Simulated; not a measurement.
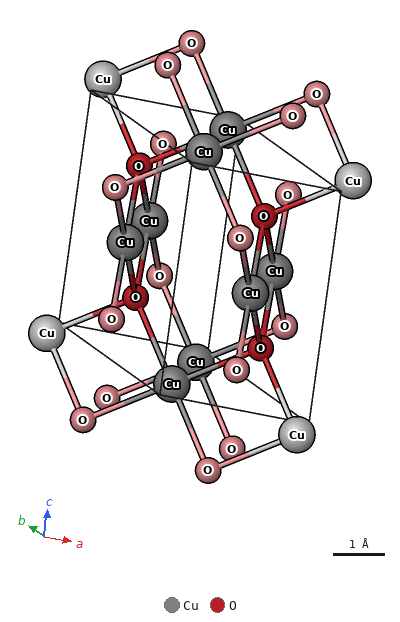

Fig. 1: The structure (ball-and-stick view of the reduced cell, seen slightly off an axis; neighbours outside the cell are drawn fainter). An atom can appear more than once, as a periodic image.

**CuO: single-point calculation (part 1 of 2)**

System: CuO (C2/c, 8 atoms in the cell).
Method: DFT r2SCAN+U, scalar-relativistic, plane waves, PAW, Ueff = 1 eV on Cu atom 1 d; Ueff = 1 eV on Cu atom 2 d; Ueff = 1 eV on Cu atom 5 d; Ueff = 1 eV on Cu atom 6 d, spin-polarised.

The structure derives from an entry of the Crystallography Open Database. It belongs to a series of runs on one base structure; here: random orbitals: random, high filling. Figures and captions count atoms from 1; the log counts them from 0 in places.

Input:
```yaml
crystal:
  lattice:
    - [1.49181976, -1.71129972, 5.05786919]
    - [1.49181976, 1.71129972, 5.05786919]
    - [-1.70005972, 0.0, 10.11573838]
  atoms:
    - { symbol: Cu, position: [0.0, 0.5, 0.75], spin: 1.0 }
    - { symbol: Cu, position: [0.5, 0.0, 0.0], spin: 1.0 }
    - { symbol: O, position: [0.5816, 0.4184, 0.625] }
    - { symbol: O, position: [0.4184, 0.5816, 0.875] }
    - { symbol: Cu, position: [0.0, 0.5, 0.25], spin: -1.0 }
    - { symbol: Cu, position: [0.5, 0.0, 0.5], spin: -1.0 }
    - { symbol: O, position: [0.5816, 0.4184, 0.125] }
    - { symbol: O, position: [0.4184, 0.5816, 0.375] }
basis:
  ecutwfc: 500
  ecutrho_ratio: 4
kpoints:
  mp_grid: { grid: [7, 7, 4] }
hamiltonian:
  xc: r2scan
  hubbard:
    sites:
      - { site: 0, l: d, u_eff: 1.0, starting_ns: [{ spin: up, occupation_matrix: s0up }, { spin: down, occupation_matrix: s0down }] }
      - { site: 1, l: d, u_eff: 1.0, starting_ns: [{ spin: up, occupation_matrix: s1up }, { spin: down, occupation_matrix: s1down }] }
      - { site: 4, l: d, u_eff: 1.0, starting_ns: [{ spin: up, occupation_matrix: s4up }, { spin: down, occupation_matrix: s4down }] }
      - { site: 5, l: d, u_eff: 1.0, starting_ns: [{ spin: up, occupation_matrix: s5up }, { spin: down, occupation_matrix: s5down }] }
    occupation_matrices:
      s0up:
        matrix:
          - [0.97, 0.0, 0.0, 0.0, 0.0]
          - [0.0, 0.97, 0.0, 0.0, 0.0]
          - [0.0, 0.0, 0.97, 0.0, 0.0]
          - [0.0, 0.0, 0.0, 0.97, 0.0]
          - [0.0, 0.0, 0.0, 0.0, 0.97]
      s0down:
        matrix:
          - [0.8333, 0.23383, 0.03238, 0.22304, -0.07555]
          - [0.23383, 0.57002, -0.05538, -0.38151, 0.12922]
          - [0.03238, -0.05538, 0.96233, -0.05283, 0.01789]
          - [0.22304, -0.38151, -0.05283, 0.60609, 0.12326]
          - [-0.07555, 0.12922, 0.01789, 0.12326, 0.92825]
      s1up:
        matrix:
          - [0.97, 0.0, 0.0, 0.0, 0.0]
          - [0.0, 0.97, 0.0, 0.0, 0.0]
          - [0.0, 0.0, 0.97, 0.0, 0.0]
          - [0.0, 0.0, 0.0, 0.97, 0.0]
          - [0.0, 0.0, 0.0, 0.0, 0.97]
      s1down:
        matrix:
          - [0.80992, 0.02343, 0.14446, 0.0039, 0.32406]
          - [0.02343, 0.96657, -0.02114, -0.00057, -0.04742]
          - [0.14446, -0.02114, 0.83963, -0.00352, -0.29245]
          - [0.0039, -0.00057, -0.00352, 0.9699, -0.0079]
          - [0.32406, -0.04742, -0.29245, -0.0079, 0.31397]
      s4up:
        matrix:
          - [0.96915, 0.00538, 0.0266, 0.00821, 0.00141]
          - [0.00538, 0.93595, -0.16846, -0.05197, -0.00896]
          - [0.0266, -0.16846, 0.13658, -0.25712, -0.04433]
          - [0.00821, -0.05197, -0.25712, 0.89068, -0.01368]
          - [0.00141, -0.00896, -0.04433, -0.01368, 0.96764]
      s4down:
        matrix:
          - [0.97, 0.0, 0.0, 0.0, 0.0]
          - [0.0, 0.97, 0.0, 0.0, 0.0]
          - [0.0, 0.0, 0.97, 0.0, 0.0]
          - [0.0, 0.0, 0.0, 0.97, 0.0]
          - [0.0, 0.0, 0.0, 0.0, 0.97]
      s5up:
        matrix:
          - [0.58282, -0.0605, -0.16334, 0.32669, 0.28434]
          - [-0.0605, 0.96055, -0.02552, 0.05104, 0.04443]
          - [-0.16334, -0.02552, 0.90109, 0.13782, 0.11996]
          - [0.32669, 0.05104, 0.13782, 0.69436, -0.23991]
          - [0.28434, 0.04443, 0.11996, -0.23991, 0.76119]
      s5down:
        matrix:
          - [0.97, 0.0, 0.0, 0.0, 0.0]
          - [0.0, 0.97, 0.0, 0.0, 0.0]
          - [0.0, 0.0, 0.97, 0.0, 0.0]
          - [0.0, 0.0, 0.0, 0.97, 0.0]
          - [0.0, 0.0, 0.0, 0.0, 0.97]
    ns_hold: { iters: 5 }
scf:
  occupations: { method: gaussian, width: 0.05 }
  lower_state_search: "off"
  max_iter: 150
output:
  forces: true
  stress: true
  eigenvalues: true
  populations: true
  hubbard:
    sites:
      - { site: 0, l: d }
      - { site: 1, l: d }
      - { site: 4, l: d }
      - { site: 5, l: d }
  write_density: true
  write_potential: true
  elf: true
  volumetric_format: npy
magnetization:
  spin_polarized: true
```

Hardware: 8 threads of Arm Neoverse V2, 24 GiB of memory available, shared host.

Run as:
```bash
dft run input.yaml --threads 8 --pin off --max-ram 12288MiB --backend cpu --events-out ev --progress --plain --runs-dir out
```

The program's output:
```
Warning: crystal.symmetry: narrowed to the stabiliser of the occupation matrices — unitary ops 2 → 1, anti-unitary 2 → 0; lowered by the specified shells (site 0, l: d), (site 1, l: d), (site 4, l: d), (site 5, l: d); largest admitted image defect 4.4e-16, smallest excluded 7.0e-1 — at a splitting's scale: the group the occupation matrices' own texture admits
basis.fft_grid_basis auto: the FFT boxes are laid along the combinations [[1, -1, 0], [0, 1, 0], [-1, -1, 1]] of the cell's own vectors, 3.423, 5.544 and 4.684 Å long. The dense box has 25×45×36 points. Along the cell's own vectors, as sized, it would have 45×45×75, 3.75 times as many. Of the 2 symmetry operations that the crystal satisfies within crystal.symmetry.tolerance (time reversal apart; of a slab, those that keep its plane) the dense box along the cell's own vectors carries 2, and the one as laid loses 1 of those. basis.fft_grid_basis: typed keeps the cell's own vectors: state it where this run's energies or levels are differenced outside the engine with another run's, or held beside a run that keeps those vectors. Those combinations have planes normal to reciprocal vector 3, as the cell's own vectors have. Each planar average written beside output.write_density, output.write_potential has a row for each plane of the box: 36. The volumetric files lie along those combinations, not along the cell's own vectors: a cube or XSF file states them, and fields.json those of NumPy files.
Cu: projections on atomic orbitals take those of the free atom [Ne] 3s2 3p6 3d10 4s1, of charge +0.00 (hamiltonian.pseudopotentials.projection_atoms); the dataset's partial waves leave at most 2.0e-6 of an orbital's norm unspanned inside its sphere
O: projections on atomic orbitals take those of the free atom [He] 2s2 2p4, of charge +0.00 (hamiltonian.pseudopotentials.projection_atoms); the dataset's partial waves leave at most 1.9e-8 of an orbital's norm unspanned inside its sphere
Engine: dft, aarch64-unknown-linux-gnu
Pseudopotentials: kind: paw
Pseudopotential: Cu, paw, valence charge 19, recommended cutoff 500 eV (meta_gga), Cu.paw
Pseudopotential: O, paw, valence charge 6, recommended cutoff 500 eV (meta_gga), O.paw
Functional definition: r2SCAN
  parameter k0 = 0.174
  parameter k1 = 0.065
  parameter a1 = 4.9479
  exchange = r2scan_x(k0 = k0, k1 = k1, a1 = a1)
  correlation = r2scan_c
Crystal: 8 atoms, lattice volume = 81.080 Å³
Basis set: ecut = 500 eV, 2057 PW (Γ), FFT grids on a1−a2, a2, −a1−a2+a3, exchange–correlation on 100×180×144 points (64 copies of the dense FFT grid, shifted against one another)
Bands: 63, of which v1, the nominal top of the filled ones, is band 50 counted from 1 (49 counted from 0)
Symmetry: 1 space group operations
k-points: 99 of 196 (time reversal used)
Non-local potential: Cu, projectors of the file, l = 0: 3, l = 1: 2, l = 2: 3, l = 3: 1
Non-local potential: O, projectors of the file, l = 0: 2, l = 1: 2, l = 2: 1
PAW form: soft (Blöchl's): semilocal exchange-correlation on the pseudo side does not see the compensation charge
PAW frozen core: Cu, regenerated for the run's functional (the file was generated under x = pbe(κ = 0.804, μ = 0.2195149727645171), c = pbe(β = 0.06672455060314922))
PAW frozen core: O, regenerated for the run's functional (the file was generated under x = pbe(κ = 0.804, μ = 0.2195149727645171), c = pbe(β = 0.06672455060314922))
PAW one-centre angular grid: Cu, 590 points (default); XC on 160 Gauss nodes
PAW one-centre angular grid: O, 302 points (default); XC on 160 Gauss nodes
Initial density: superposition of atomic densities (chi_scale 0.1, normalization cell, long waves kept (reshape's long-wave potential 0.00 eV rms))
Starting moments: Σ|m| = 4 μB on 4 of 8 sites
Initial wavefunctions: pseudopotential atomic-orbital guess
Functional: x = r2scan, c = r2scan; τ floored in thin density (d = 2e-4 eV/Å³)
iter 1 solved again at ethr=1.10e-3 eV; its pass at ethr=3.10e-3 eV (dr2=1.10e0 eV) is discarded
SCF iter   1: F=—  HF=-28789.986457 eV  |F-HF|=—  |Δ(HF+E_count)|=         —  Δρ=7.58e-2 (↑7.58e-2 ↓7.15e-2)  dr2=1.10e0  dr2_τ=6.36e-2  dr2_m=3.34e0  M=0.054 μB ∫|m|=1.685 μB  β_m=0.30  ethr=1.10e-3  ⟨swp⟩=1.7  Hψ=54446  notcnv=0
preconditioner: auto → Kerker (q_TF=auto, 2.825 Å⁻¹)  [metal: Δε(μ)=0.004 eV  Ē_g=13.953 eV  σ=0.050 eV  W_gap=0.04  n_scr=36 (ndim 8)  ℏωp=34.0 eV  f_vac=0.000  D(μ)=3.83/eV (n_scr^D=36)]
spin=Collinear: Kerker preconditioning applied to the charge; magnetization (m = ρ↑ − ρ↓) channel mixes plain (no charge-response kernel on spin).
SCF iter   2: F=—  HF=-28790.715406 eV  |F-HF|=—  |Δ(HF+E_count)|=   7.29e-1  Δρ=4.67e-2 (↑4.39e-2 ↓4.67e-2)  dr2=4.50e-1  dr2_τ=2.13e-2  dr2_m=1.16e0  M=0.050 μB ∫|m|=2.014 μB  β_m=0.30  ethr=1.10e-3  ⟨swp⟩=2.1  Hψ=18621  notcnv=0  κ⁻¹=1.0e0(r=1)
SCF iter   3: F=—  HF=-28791.186112 eV  |F-HF|=—  |Δ(HF+E_count)|=   4.71e-1  Δρ=3.17e-2 (↑3.17e-2 ↓3.08e-2)  dr2=3.42e-1  dr2_τ=1.08e-2  dr2_m=4.79e-1  M=0.040 μB ∫|m|=2.170 μB  β_m=0.30  ethr=4.50e-4  ⟨swp⟩=2.0  Hψ=15754  notcnv=0  defer=1230  κ⁻¹=3.8e-2(r=2)
SCF iter   4: F=—  HF=-28791.550291 eV  |F-HF|=—  |Δ(HF+E_count)|=   3.64e-1  Δρ=2.19e-2 (↑1.84e-2 ↓2.19e-2)  dr2=2.06e-1  dr2_τ=4.82e-3  dr2_m=1.82e-1  M=0.042 μB ∫|m|=2.319 μB  β_m=0.30  ethr=3.42e-4  ⟨swp⟩=2.5  Hψ=16937  notcnv=0  defer=1233  κ⁻¹=3.0e-2(r=3)
SCF iter   5: F=—  HF=-28791.754780 eV  |F-HF|=—  |Δ(HF+E_count)|=   2.04e-1  Δρ=1.03e-2 (↑1.03e-2 ↓1.00e-2)  dr2=3.83e-2  dr2_τ=1.66e-3  dr2_m=6.36e-2  M=0.025 μB ∫|m|=2.486 μB  β_m=0.30  ethr=2.06e-4  ⟨swp⟩=2.1  Hψ=19502  notcnv=0  defer=1234  κ⁻¹=5.3e-3(r=4)
SCF iter   6: F=—  HF=-28791.809737 eV  |F-HF|=—  |Δ(HF+E_count)|=   5.50e-2  Δρ=7.65e-3 (↑7.65e-3 ↓7.58e-3)  dr2=3.56e-2  dr2_τ=8.88e-4  dr2_m=3.31e-2  M=0.018 μB ∫|m|=2.601 μB  β_m=1.00  ethr=3.83e-5  ⟨swp⟩=2.0  Hψ=14712  notcnv=0  defer=1233  κ⁻¹=4.6e-4(r=5)
Mixer restart at iter 6: flushing history
SCF iter   7: F=-28793.851603 eV  HF=-28792.810013 eV  |F-HF|=1.04e0  |Δ(HF+E_count)|=         —  Δρ=4.72e-3 (↑4.72e-3 ↓4.04e-3)  dr2=8.31e-3  dr2_τ=1.55e-4  dr2_m=1.10e-2  M=0.002 μB ∫|m|=2.772 μB  β_m=1.00  ethr=3.56e-5  ⟨swp⟩=2.0  Hψ=23392  notcnv=0  defer=1239
SCF iter   8: F=-28793.909446 eV  HF=-28793.342538 eV  |F-HF|=5.67e-1  |Δ(HF+E_count)|=   5.33e-1  Δρ=4.39e-3 (↑4.39e-3 ↓3.86e-3)  dr2=1.23e-2  dr2_τ=1.21e-4  dr2_m=8.23e-3  M=0.000 μB ∫|m|=2.893 μB  β_m=1.00  ethr=8.31e-6  ⟨swp⟩=2.0  Hψ=24529  notcnv=0  defer=1269  κ⁻¹=1.0e0(r=1)
SCF iter   9: F=-28793.932978 eV  HF=-28793.630861 eV  |F-HF|=3.02e-1  |Δ(HF+E_count)|=   2.88e-1  Δρ=5.48e-3 (↑5.48e-3 ↓4.65e-3)  dr2=3.80e-2  dr2_τ=1.82e-4  dr2_m=6.66e-3  M=0.000 μB ∫|m|=2.990 μB  β_m=1.00  ethr=8.31e-6  ⟨swp⟩=2.0  Hψ=13034  notcnv=0  defer=1269  κ⁻¹=1.2e-1(r=2)
SCF iter  10: F=-28793.942470 eV  HF=-28793.790366 eV  |F-HF|=1.52e-1  |Δ(HF+E_count)|=   1.60e-1  Δρ=5.71e-3 (↑5.71e-3 ↓4.95e-3)  dr2=5.59e-2  dr2_τ=2.03e-4  dr2_m=3.56e-3  M=0.000 μB ∫|m|=3.059 μB  β_m=1.00  ethr=8.31e-6  ⟨swp⟩=2.9  Hψ=21585  notcnv=0  defer=1273  κ⁻¹=1.7e-2(r=3)
SCF iter  11: F=-28793.953210 eV  HF=-28793.879986 eV  |F-HF|=7.32e-2  |Δ(HF+E_count)|=   8.96e-2  Δρ=5.31e-3 (↑5.31e-3 ↓4.88e-3)  dr2=5.62e-2  dr2_τ=1.89e-4  dr2_m=1.61e-3  M=0.000 μB ∫|m|=3.105 μB  β_m=1.00  ethr=8.31e-6  ⟨swp⟩=2.1  Hψ=16438  notcnv=0  defer=1273  κ⁻¹=2.8e-3(r=4)
SCF iter  12: F=-28793.955444 eV  HF=-28793.935517 eV  |F-HF|=1.99e-2  |Δ(HF+E_count)|=   5.55e-2  Δρ=5.66e-3 (↑5.66e-3 ↓5.26e-3)  dr2=6.47e-2  dr2_τ=2.16e-4  dr2_m=1.25e-3  M=0.000 μB ∫|m|=3.145 μB  β_m=0.30  ethr=8.31e-6  ⟨swp⟩=1.8  Hψ=12615  notcnv=0  defer=1273
Mixer restart at iter 12: flushing history
spin-set hold released at iteration 12 (site moments contracting): the magnetisation degrees of freedom join the quasi-Newton model from the next iteration; the mixer history was flushed
SCF iter  13: F=-28793.993413 eV  HF=-28793.964181 eV  |F-HF|=2.92e-2  |Δ(HF+E_count)|=   2.87e-2  Δρ=2.90e-3 (↑2.65e-3 ↓2.90e-3)  dr2=1.41e-2  dr2_τ=1.29e-4  dr2_m=6.73e-4  M=0.000 μB ∫|m|=3.147 μB  β_m=0.30  ethr=8.31e-6  ⟨swp⟩=2.0  Hψ=22944  notcnv=0  defer=1273  κ⁻¹=1.0e0(r=1)
SCF iter  14: F=-28794.000858 eV  HF=-28793.993839 eV  |F-HF|=7.02e-3  |Δ(HF+E_count)|=   2.97e-2  Δρ=2.13e-3 (↑2.13e-3 ↓2.10e-3)  dr2=5.93e-3  dr2_τ=4.77e-5  dr2_m=1.21e-3  M=0.000 μB ∫|m|=3.175 μB  β_m=0.30  ethr=8.31e-6  ⟨swp⟩=2.1  Hψ=21577  notcnv=0  defer=1273  κ⁻¹=1.3e-1(r=2)
SCF iter  15: F=-28794.004449 eV  HF=-28794.003915 eV  |F-HF|=5.34e-4  |Δ(HF+E_count)|=   1.01e-2  Δρ=1.71e-3 (↑1.54e-3 ↓1.71e-3)  dr2=1.91e-3  dr2_τ=2.79e-5  dr2_m=1.25e-3  M=0.000 μB ∫|m|=3.201 μB  β_m=0.30  ethr=5.93e-6  ⟨swp⟩=2.1  Hψ=18620  notcnv=0  defer=1273  κ⁻¹=1.2e-2(r=3)
SCF iter  16: F=-28794.005339 eV  HF=-28794.004981 eV  |F-HF|=3.59e-4  |Δ(HF+E_count)|=   1.07e-3  Δρ=1.11e-3 (↑9.89e-4 ↓1.11e-3)  dr2=6.82e-4  dr2_τ=1.17e-5  dr2_m=5.62e-4  M=0.000 μB ∫|m|=3.211 μB  β_m=0.30  ethr=1.91e-6  ⟨swp⟩=2.3  Hψ=18356  notcnv=0  defer=1273  κ⁻¹=6.4e-3(r=4)
SCF iter  17: F=-28794.005834 eV  HF=-28794.005744 eV  |F-HF|=8.99e-5  |Δ(HF+E_count)|=   7.63e-4  Δρ=3.61e-4 (↑3.19e-4 ↓3.61e-4)  dr2=1.45e-4  dr2_τ=1.17e-6  dr2_m=1.50e-5  M=0.000 μB ∫|m|=3.219 μB  β_m=0.30  ethr=6.82e-7  ⟨swp⟩=2.0  Hψ=20212  notcnv=0  defer=1273  κ⁻¹=5.2e-4(r=5)
SCF iter  18: F=-28794.005877 eV  HF=-28794.005858 eV  |F-HF|=1.99e-5  |Δ(HF+E_count)|=   1.14e-4  Δρ=2.57e-4 (↑2.57e-4 ↓2.51e-4)  dr2=8.01e-5  dr2_τ=5.48e-7  dr2_m=1.31e-5  M=0.000 μB ∫|m|=3.219 μB  β_m=0.30  ethr=1.45e-7  ⟨swp⟩=2.0  Hψ=21528  notcnv=0  defer=1273  κ⁻¹=2.7e-4(r=6)
SCF iter  19: F=-28794.005899 eV  HF=-28794.005902 eV  |F-HF|=2.62e-6  |Δ(HF+E_count)|=   4.43e-5  Δρ=1.17e-4 (↑1.05e-4 ↓1.17e-4)  dr2=1.81e-5  dr2_τ=1.30e-7  dr2_m=4.13e-6  M=0.000 μB ∫|m|=3.217 μB  β_m=0.30  ethr=8.01e-8  ⟨swp⟩=2.0  Hψ=16519  notcnv=0  defer=1273  κ⁻¹=1.6e-5(r=7)
SCF iter  20: F=-28794.005910 eV  HF=-28794.005907 eV  |F-HF|=2.81e-6  |Δ(HF+E_count)|=   5.29e-6  Δρ=5.41e-5 (↑5.41e-5 ↓5.29e-5)  dr2=4.39e-6  dr2_τ=2.85e-8  dr2_m=4.36e-7  M=0.000 μB ∫|m|=3.217 μB  β_m=0.30  ethr=1.81e-8  ⟨swp⟩=2.0  Hψ=17148  notcnv=0  defer=1273  κ⁻¹=3.5e-6(r=8)
SCF iter  21: F=-28794.005911 eV  HF=-28794.005912 eV  |F-HF|=4.41e-7  |Δ(HF+E_count)|=   4.64e-6  Δρ=6.85e-5 (↑6.85e-5 ↓5.59e-5)  dr2=5.36e-6  dr2_τ=2.48e-8  dr2_m=7.29e-7  M=0.000 μB ∫|m|=3.217 μB  β_m=0.30  ethr=4.39e-9  ⟨swp⟩=2.0  Hψ=16712  notcnv=0  defer=1273  κ⁻¹=8.6e-6(r=8)
SCF iter  22: F=-28794.005913 eV  HF=-28794.005913 eV  |F-HF|=2.67e-7  |Δ(HF+E_count)|=   8.52e-7  Δρ=2.17e-5 (↑2.17e-5 ↓1.94e-5)  dr2=4.03e-7  dr2_τ=5.07e-9  dr2_m=1.95e-7  M=0.000 μB ∫|m|=3.218 μB  β_m=0.30  ethr=4.39e-9  ⟨swp⟩=2.0  Hψ=18915  notcnv=0  defer=1273  κ⁻¹=7.7e-6(r=8)
SCF iter  23: F=-28794.005913 eV  HF=-28794.005913 eV  |F-HF|=4.01e-8  |Δ(HF+E_count)|=   5.27e-7  Δρ=1.10e-5 (↑9.78e-6 ↓1.10e-5)  dr2=2.16e-7  dr2_τ=1.16e-9  dr2_m=1.37e-8  M=0.000 μB ∫|m|=3.218 μB  β_m=0.30  ethr=4.03e-10  ⟨swp⟩=2.0  Hψ=17177  notcnv=0  defer=1273  κ⁻¹=6.3e-6(r=8)
SCF iter  24: F=-28794.005913 eV  HF=-28794.005913 eV  |F-HF|=3.08e-8  |Δ(HF+E_count)|=   1.07e-7  Δρ=7.46e-6 (↑6.95e-6 ↓7.46e-6)  dr2=9.15e-8  dr2_τ=3.65e-10  dr2_m=8.61e-9  M=0.000 μB ∫|m|=3.217 μB  ethr=1.00e-10  ⟨swp⟩=9.8  Hψ=83554  notcnv=0
WARN: hamiltonian.hubbard: on 4 of 8 specified blocks the occupation matrix of this SCF's result fails the test of the specified filling. At site 0 ↓ (sites count from 0 in the list of atoms of the cell that this SCF solves) the least filled combination of the orbitals specified full has occupation 0.627, and the fullest combination of the orbitals specified empty has occupation 0.789; the filling counts as kept where the first is at least 0.75 and exceeds the second by more than 0.25. The same holds at site 1 ↓, site 4 ↑, site 5 ↑. The state of this SCF's result may not hold the specified filling, though these bounds can also misjudge a state that does. This warning does not say which state is lower in energy, or whether the specified filling is a self-consistent state at all; see hamiltonian.hubbard.sites[].starting_ns, Limitations, and scf.initial_density.shell_occupations in the input reference
SCF 1 converged in 24 iterations: F = -28794.005913 eV  dr2 = 9.15e-8
  greatest PAW one-centre occupation: 1.000 electrons in one spin orbital (limit 2), on the Cu atom at site 5 (counted from 0), in its partial waves of l = 0
```

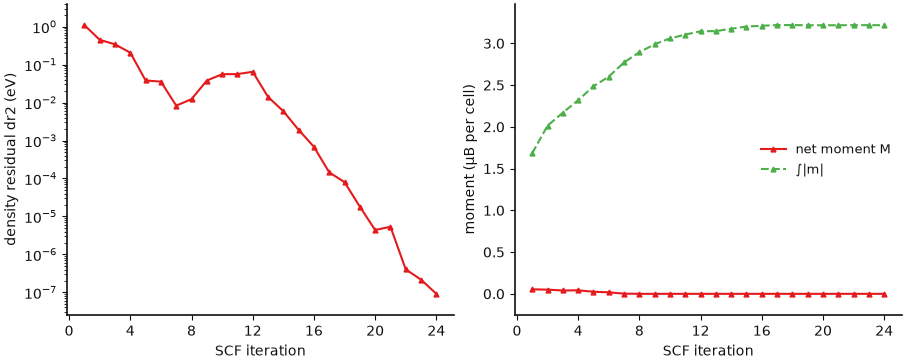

Fig. 2: Convergence of the self-consistent field: density residual dr2 and magnetic moment against the SCF iteration. The residual comes down, with one marked jump up, by a factor of about 3, at step 9. The net moment stays at 0.0 μB per cell.

```
this state was not tested for a lower state beside it, because the mixer in use, unlike msr1, does not test its closes by its own steps (another_mixer; see scf.mixing.algorithm and scf.lower_state_search)
SCF converged after 24 iterations
Magnetization: 0.0000 μB (50.0000 up, 50.0000 down)
Absolute magnetization: 3.1984 μB (∫|ρ↑−ρ↓|, with the PAW one-centre terms)
Spin contamination: 1.6982 ħ² per cell (⟨S²⟩ above its minimum at these occupations)
Per-site moments (μB) at R_I (Å): [(0.6116684722963494, 0.8046939874849355), (0.6116635270534623, 0.8046939874849357), (-3.4502185735116896e-6, 0.8046939874849355), (0.014200466477329777, 0.8046939874849355), (-0.6116561014624201, 0.8046939874849355), (-0.6116558807864866, 0.8046939874849357), (-4.553282601734274e-6, 0.8046939874849355), (-0.014210671504480021, 0.8046939874849355)]
Free energy (F): -28794.005913 eV
Harris-Foulkes:  -28794.005913 eV  (|F-HF|=3.08e-8)
Internal energy: -28794.005913 eV  (E = F + TS)
E sigma→0 (E₀):  -28794.005913 eV
Fermi energy:    11.933752 eV
```

Run time: the run behind this (8 atoms in its input) needed 64 s (wall time) on 8 threads of Arm Neoverse V2. The machine was shared, and the program was a development build.
